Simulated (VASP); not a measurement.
# Atoms in CdF₂

CdF₂ in the cubic space group Fm3̄m, a = 5.382 Å. The picture shows the structure after relaxing cell and atoms with r²SCAN with rVV10 dispersion in VASP.

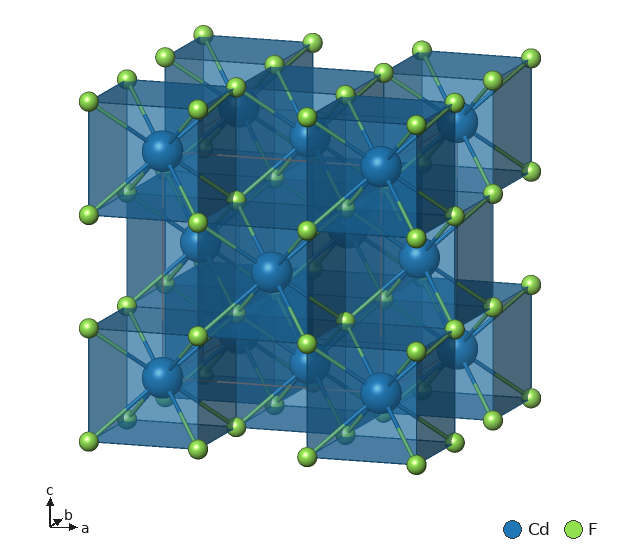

The Cd atoms sit inside the shaded polyhedra. The frame is the conventional cell. Atoms beyond the cell are drawn where they complete the neighbours of those inside.

Each Cd has eight F neighbours, 2.33 Å away, at the corners of a regular cube. The CdF₈ cubes share edges with one another. Each F is bound to four Cd. The bonds link all atoms into one three-dimensional net.

The conventional cell holds 4 formula units in 155.9 Å³, which makes a density of 6.41 g/cm³.

Run time: 4.6 min on 4 MPI ranks of AMD EPYC 7R43 (Zen 3), shared host (VASP, cell relaxation, r2SCAN+rVV10, CdF2, 3 atoms, k-mesh 8×8×8, cutoff 520 eV).
